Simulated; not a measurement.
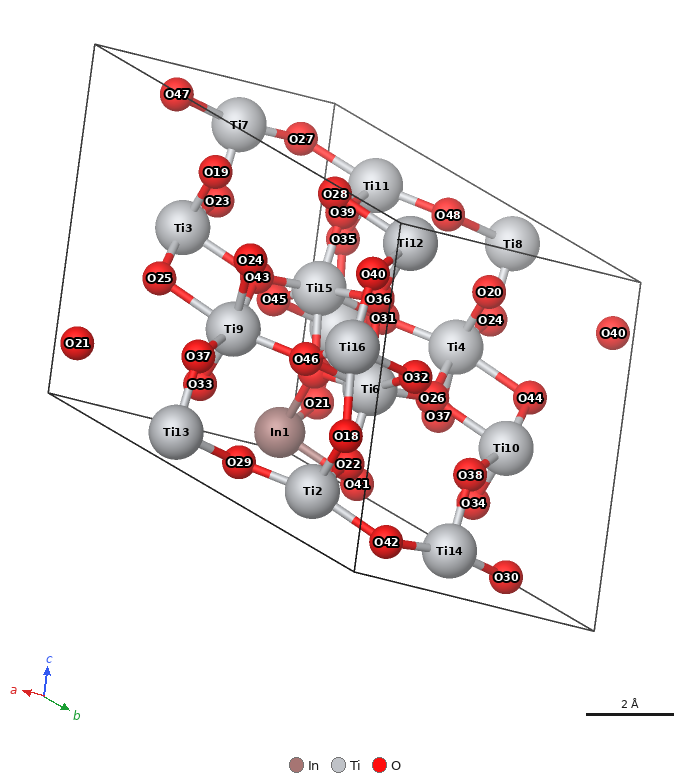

The structure (ball-and-stick view of the cell of the calculation, seen at an oblique angle; atoms are numbered from 1 in the order of the input). An atom can appear more than once, as a periodic image. Near neighbours in the periodic cell (some may lie outside the picture): In has 6 O at 2.05 to 2.17 Å; Ti has 6 O at 1.81 to 2.11 Å; O has 1 In at 2.05 to 2.17 Å and 2 Ti at 1.81 to 2.04 Å; O has 3 Ti at 1.84 to 2.11 Å.

# Single-point calculation of Ti15InO32 (part 1 of 2)

- system: Ti15InO32 (defect cell, 48 atoms in the cell)
- method: DFT PBE, scalar-relativistic, plane waves, PAW, spin-polarised

The structure derives from an entry of the Crystallography Open Database. Figures and captions count atoms from 1; the log counts them from 0 in places.

### Output
```
Warning: the band count 211 (scf.n_extra_bands) hosts the net moment |M| = 0.2200 μB (N_el = 385) but caps the reachable moment at 2·n_bands − N_el = 37.0000 μB, below the 241 bands that the automatic rule leaves for it — a moment growing past the seed, or the majority channel's smearing tail, pins there with fewer empty majority states than that count leaves; raise or omit scf.n_extra_bands unless the cap is intended
Warning: checkpoint.read: spin seed differs: saved 93faea09e9ce…, current 194699eaeb59…; the loaded state replaces the seed-built initial guess (but the starting_ns of a DFT+U solve that opens without the state's occupation matrices), so the run may converge into the producing seed's basin, or, where the symmetry group that follows from this deck's starting moments and starting_ns does not hold the saved magnetisation, lose that magnetisation at its first build. Where atoms have moved since the state was saved, this difference can also decide whether moments are moved with them. A self-consistent run of this deck without the state starts from its starting moments and, under a DFT+U term, its starting_ns
scf.n_extra_bands = 18 over 193 filled bands (N_el = 385.0): the run solves 211 bands
Engine: dft, aarch64-unknown-linux-gnu
Pseudopotentials: kind: paw
Pseudopotential: In, paw, valence charge 13, recommended cutoff 420 eV (normal), In.paw
Pseudopotential: Ti, paw, valence charge 12, recommended cutoff 420 eV (normal), Ti.paw
Pseudopotential: O, paw, valence charge 6, recommended cutoff 420 eV (normal), O.paw
Functional definition: PBE
  parameter kappa = 0.804
  parameter beta = 0.06672455060314922
  exchange = pbe_x(kappa = kappa, mu = beta*pi^2/3)
  correlation = pbe_c(beta = beta)
Crystal: 48 atoms, lattice volume = 490.323 Å³
Basis set: ecut = 420 eV, 9621 PW (Γ), exchange–correlation on 120×120×120 points (8 copies of the dense FFT grid, shifted against one another)
Bands: 211, of which v1, the nominal top of the filled ones, is band 193 counted from 1 (192 counted from 0)
Symmetry: 1 space group operations
Space group: P1 (ITA 1), of the structure as read, at distance tolerance 7.9e-5 Å
Magnetic group: BNS 1.1 (UNI 1), of the structure as read, at distance tolerance 7.9e-5 Å
k-points: 8
Non-local potential: In, projectors of the file, l = 0: 2, l = 1: 2, l = 2: 2, l = 3: 2
Non-local potential: Ti, projectors of the file, l = 0: 3, l = 1: 2, l = 2: 3, l = 3: 1
Non-local potential: O, projectors of the file, l = 0: 2, l = 1: 2, l = 2: 1
PAW form: soft (Blöchl's): semilocal exchange-correlation on the pseudo side does not see the compensation charge
PAW one-centre angular grid: In, 590 points (default); XC on 64 Gauss nodes
PAW one-centre angular grid: Ti, 590 points (default); XC on 64 Gauss nodes
PAW one-centre angular grid: O, 110 points (default); XC on 64 Gauss nodes
Initial density: read from a saved state, or passed on in memory by an earlier SCF of this step, an earlier step, the calling program or the single point that the run made first
Stability of the state it starts from, as read at its close in the collinear treatment: not read negative (Ritz values of 1 − χ₀K, real part plus size of imaginary part, from 0.094 to 0.10, by its mixing steps under no symmetry); its run was given moments
Starting moments: Σ|m| = 0.22 μB on 18 of 48 sites; this step starts from the density that it was given
Initial wavefunctions: pseudopotential atomic-orbital guess
Functional: x = pbe(κ = 0.804, μ = 0.2195149727645171), c = pbe(β = 0.06672455060314922)
iter 1 solved again at ethr=7.94e-9 eV; its pass at ethr=3.10e-3 eV (dr2=3.06e-5 eV) is discarded
SCF iter   1: F=—  HF=-61309.627799 eV  |F-HF|=—  |Δ(HF+E_count)|=         —  Δρ=1.24e-6 (↑1.16e-6 ↓1.24e-6)  dr2=2.73e-8  dr2_m=2.88e-10  M=0.259 μB ∫|m|=0.324 μB  β_m=0.30  ethr=7.94e-9  ⟨swp⟩=5.0  Hψ=24848  notcnv=0
preconditioner: auto → Kerker (q_TF=auto, 2.621 Å⁻¹)  [metal: Δε(μ)=0.024 eV  Ē_g=9.290 eV  σ=0.050 eV  W_gap=0.25  n_scr=154 (ndim 8)  ℏωp=27.3 eV  f_vac=0.016  D(μ)=16.86/eV (n_scr^D=136)]
spin=Collinear: Kerker preconditioning applied to the charge; magnetization (m = ρ↑ − ρ↓) channel mixes plain (no charge-response kernel on spin).
SCF iter   2: F=-61309.627799 eV  HF=-61309.627799 eV  |F-HF|=2.91e-10  |Δ(HF+E_count)|=   9.74e-9  Δρ=4.00e-7 (↑3.77e-7 ↓4.00e-7)  dr2=2.87e-9  dr2_m=2.00e-10  M=0.259 μB ∫|m|=0.324 μB  ethr=7.09e-12  ⟨swp⟩=3.8  Hψ=8856  notcnv=0
SCF 1 converged in 2 iterations: F = -61309.627799 eV  dr2 = 2.87e-9
  greatest PAW one-centre occupation: 0.999 electrons in one spin orbital (limit 2), on the Ti atom at site 14 (counted from 0), in its partial waves of l = 0
NSCF: frozen V_eff on 8 k-points
SCF converged after 2 iterations
Magnetization: 0.2594 μB (192.6297 up, 192.3703 down)
Absolute magnetization: 0.3241 μB (∫|ρ↑−ρ↓|, with the PAW one-centre terms)
Spin contamination: 0.0017 ħ² per cell (⟨S²⟩ above its minimum at these occupations)
Per-site moments (μB) at R_I (Å): [(0.0006212155691350747, 0.8464502874390655), (-0.001721959498892493, 0.7688091300753737), (-0.0009707431751629143, 0.7684860145809079), (-0.0012322779786737958, 0.769557097862592), (-0.001107066811614915, 0.7468677139079466), (-0.0012139634923424175, 0.770475842146435), (-0.0011146800889248268, 0.747036706010549), (-0.0012025490445404519, 0.7704516688381021), (-0.001149657047765687, 0.7687498399232161), (-0.0011522334706660989, 0.7687947915099138), (-0.0014725072696423374, 0.7601927527482935), (-0.0014686255816395205, 0.7601256876275052), (-0.0005785525998302742, 0.7594107406502987), (-0.002198278367346238, 0.7701630799492603), (-0.0021995836572113927, 0.7702520372999747), (-0.0005777445779608039, 0.7593037061595043), (0.009308579359183266, 0.7741054471921256), (0.003942733423229569, 0.7688732894691342), (0.0032177545238995763, 0.7684860145809079), (0.007861723982458779, 0.7696100705463917), (0.012076588898244082, 0.7468677139079466), (0.00919702960509868, 0.770475842146435), (0.006915554998693495, 0.7737146437322137), (0.008142351686496624, 0.7761851590061731), (0.0068740608561926615, 0.7738271652069316), (0.008187680440783041, 0.7760415390033744), (0.012169192111472006, 0.747036706010549), (0.00910097367926702, 0.7704516688381021), (0.003944180055758264, 0.7688091300753737), (0.00918097517604574, 0.7738543074291325), (0.007886111067671907, 0.769557097862592), (0.003246827186141578, 0.7687277810148954), (0.011711053923862406, 0.7758460253773405), (0.004203976426386547, 0.7687947915099138), (0.0035447130482604387, 0.7680595295101782), (0.0044958317838346236, 0.7601256876275052), (0.002985001653239309, 0.7753237947525338), (0.007555750892995689, 0.7701630799492603), (0.025371713969173985, 0.779196671600867), (0.004749632960529916, 0.7593037061595043), (0.004766404868857674, 0.7594107406502987), (0.02540259791622155, 0.7792009652500648), (0.007505491816969207, 0.7702520372999747), (0.002980558592254421, 0.7753488076133577), (0.011643078205819802, 0.7759068312511174), (0.004230995119507799, 0.7687498399232161), (0.0035533297748356228, 0.7681011535838616), (0.004476922815592964, 0.7601927527482935)]
Free energy (F): -61309.627799 eV
Harris-Foulkes:  -61309.627799 eV  (|F-HF|=2.91e-10)
Internal energy: -61309.606726 eV  (E = F + TS)
E sigma→0 (E₀):  -61309.617263 eV
Entropy (-TS):   -0.021074 eV (-0.439 meV/atom)
Fermi energy:    9.029752 eV
--- Per-component energies (eV) ---
  E_band       = -2748.550280
  E_kinetic    = 9970.683935
  E_local      = -23933.274764  (includes V_loc(G=0)·N_el)
  E_nonlocal   = 1948.288170
  E_hartree    = 9098.920227
  E_xc         = -4061.051738
  E_vxc        = -4972.233952  (∫ρ·V_xc dr)
  E_paw        = -24897.777531  (= ΣΔE_a)
  E_vpaw       = -3959.930503  (= ΣTr[D̂ρ^β])
  E_aug_tail   = 0.080116  (compensation charges beyond the density's cutoff)
  E_ewald      = -29435.475142
  E_smearing   = -0.021074  (= −TS)
  E_closure    = 0.000000  (closes the sum)
  Σ components = -61309.627799   (vs F -61309.627799, Δ=0.00e0)
--- Forces (eV/Å), atoms counted from 1 ---
  atom   1  In    -0.00004013    -0.00285568     0.00040492
  atom   2  Ti     0.00060563     0.00954042    -0.00000982
  atom   3  Ti    -0.00415914     0.00480643    -0.00294131
  atom   4  Ti    -0.00265973     0.00387538     0.00189331
  atom   5  Ti     0.02622602     0.00296351    -0.01073821
  atom   6  Ti     0.00088260     0.00330251    -0.01572434
  atom   7  Ti    -0.02106803     0.00189018     0.00912983
  atom   8  Ti    -0.00179385     0.00175485     0.01218385
  atom   9  Ti    -0.00923770    -0.00366420     0.00554769
  atom  10  Ti     0.00437509    -0.00281198    -0.00046339
  atom  11  Ti    -0.00194620    -0.00418346     0.01352980
  atom  12  Ti     0.00105787    -0.00510254    -0.01398589
  atom  13  Ti     0.00521449    -0.00318850    -0.00318932
  atom  14  Ti     0.01391288    -0.00917655    -0.01882588
  atom  15  Ti    -0.00885665    -0.01322447     0.02334648
  atom  16  Ti    -0.00696656    -0.00765605     0.00119530
  atom  17  O     -0.00164173    -0.00127119    -0.00313624
  atom  18  O      0.00551999     0.00428127     0.00168828
  atom  19  O      0.00058482     0.00507955     0.00363145
  atom  20  O      0.00189516    -0.00253479     0.00382622
  atom  21  O     -0.00302259    -0.01032360     0.00815439
  atom  22  O      0.00050027    -0.00498398    -0.00667712
  atom  23  O      0.00305286     0.00174888    -0.00252886
  atom  24  O      0.00482246    -0.00152335     0.00143733
  atom  25  O     -0.00431157     0.00376919     0.00298698
  atom  26  O      0.00003025    -0.00374550    -0.00302726
  atom  27  O      0.00400898    -0.00866247    -0.01024891
  atom  28  O     -0.00326777    -0.00314983     0.00708224
  atom  29  O     -0.00555737     0.00297710    -0.00060509
  atom  30  O      0.00421670    -0.00337722     0.00309872
  atom  31  O     -0.00281789    -0.00140656    -0.00419820
  atom  32  O      0.00103539     0.00552774    -0.00009203
  atom  33  O      0.00447849     0.00711024    -0.00036052
  atom  34  O     -0.00515564     0.00146671     0.00041050
  atom  35  O     -0.00008404     0.00099357    -0.00551934
  atom  36  O      0.00166861     0.00782759     0.00607083
  atom  37  O      0.00125157     0.00328804    -0.00490030
  atom  38  O      0.00093671    -0.00586915    -0.00214758
  atom  39  O      0.00790438     0.00282085    -0.00418351
  atom  40  O      0.00051128     0.00299095     0.00324281
  atom  41  O     -0.00060337     0.00378653    -0.00416831
  atom  42  O     -0.00727564     0.00232195     0.00405764
  atom  43  O      0.00103775    -0.00514513     0.00085573
  atom  44  O     -0.00092439     0.00453684     0.00351191
  atom  45  O     -0.00541888     0.00380541     0.00104248
  atom  46  O      0.00399186     0.00298677     0.00027912
  atom  47  O     -0.00061867     0.00263495     0.00680151
  atom  48  O     -0.00229485     0.00577456    -0.00773737
  max |Σ_I F_I| component: 5.76e-6 eV/Å
--- Band table (eV; the first three rows and the last of 16) ---
  k-point 0 ↑: bands = ["-47.2040", "-47.2022", "-47.1394", "-47.1296", "-47.1285", "-47.1187", "-47.1129", "-47.0831", "-47.0828", "-47.0573", "-47.0558", "-47.0510", "-47.0500", "-47.0130", "-47.0127", "-23.6098", "-23.5736", "-23.5562", "-23.5416", "-23.5323", "-23.5299", "-23.5107", "-23.5070", "-23.4982", "-23.4830", "-23.4829", "-23.4707", "-23.4651", "-23.4508", "-23.4435", "-23.4259", "-23.4227", "-23.4137", "-23.4098", "-23.4062", "-23.3987", "-23.3941", "-23.3891", "-23.3755", "-23.3668",
      "-23.3632", "-23.3602", "-23.3498", "-23.3376", "-23.3331", "-23.3303", "-23.3129", "-23.3090", "-23.3028", "-23.2969", "-23.2924", "-23.2907", "-23.2858", "-23.2839", "-23.2783", "-23.2700", "-23.2680", "-23.2606", "-23.2513", "-23.2367", "-8.7674", "-8.0374", "-7.9647", "-7.7554", "-7.7269", "-7.6691", "-7.6232", "-7.6096", "-7.5886", "-7.5702", "-7.5477", "-7.4908", "-7.4640", "-7.4524", "-7.3681", "-7.2690", "-7.2187", "-7.2071", "-7.1480", "-7.1461",
      "-7.1367", "-7.1315", "-7.1122", "-7.1038", "-7.0878", "-7.0843", "-7.0834", "-7.0821", "-6.9414", "-6.8607", "-6.8582", "-6.7875", "-2.9042", "-2.9042", "-2.8754", "-2.6108", "-2.6024", "3.5259", "4.2006", "4.3757", "4.5022", "4.5776", "4.5934", "4.6310", "4.6369", "4.7200", "4.7669", "4.8126", "4.8281", "4.8834", "4.9602", "4.9867", "5.0262", "5.0377", "5.0763", "5.1240", "5.1247", "5.2268", "5.2382", "5.2639",
      "5.2945", "5.4012", "5.4391", "5.5036", "5.5513", "5.6623", "5.7403", "5.9541", "5.9852", "5.9878", "6.1035", "6.1212", "6.1286", "6.1642", "6.1793", "6.2133", "6.2471", "6.2631", "6.3070", "6.4059", "6.5064", "6.5664", "6.5937", "6.6226", "6.6518", "6.6638", "6.7134", "6.7161", "6.7632", "6.7838", "6.8189", "6.8742", "6.8847", "6.9197", "7.0466", "7.0941", "7.1695", "7.2164", "7.2370", "7.3167",
      "7.3579", "7.3588", "7.3931", "7.4695", "7.4741", "7.5563", "7.5989", "7.7590", "7.7883", "7.8029", "7.9668", "8.0043", "8.1019", "8.1504", "8.2603", "8.3949", "8.5396", "8.5449", "8.5836", "8.6200", "8.6308", "8.6312", "8.6505", "8.6606", "8.6692", "8.6696", "8.7181", "8.7514", "8.7537", "8.8098", "8.8110", "9.0684", "9.1488", "11.9520", "12.0140", "12.0478", "12.0753", "12.1215", "12.1339", "12.1542",
      "12.1761", "12.2147", "12.2205", "12.2399", "12.2441", "12.2604", "12.3577", "12.4778", "12.5120", "12.5281", "12.5461"]
```

Time and hardware: the run behind this (48 atoms in its input, 2 SCF iterations) took 4.8 min of wall time on 4 threads of Arm Neoverse N1, with a peak memory of 3.2 GiB. Launch command: `dft run input.yaml --threads 4 --pin off --max-ram 10240MiB --backend cpu --events-out ev --progress --plain --runs-dir out`. The machine was shared, so the time is rough. The program was a development build.
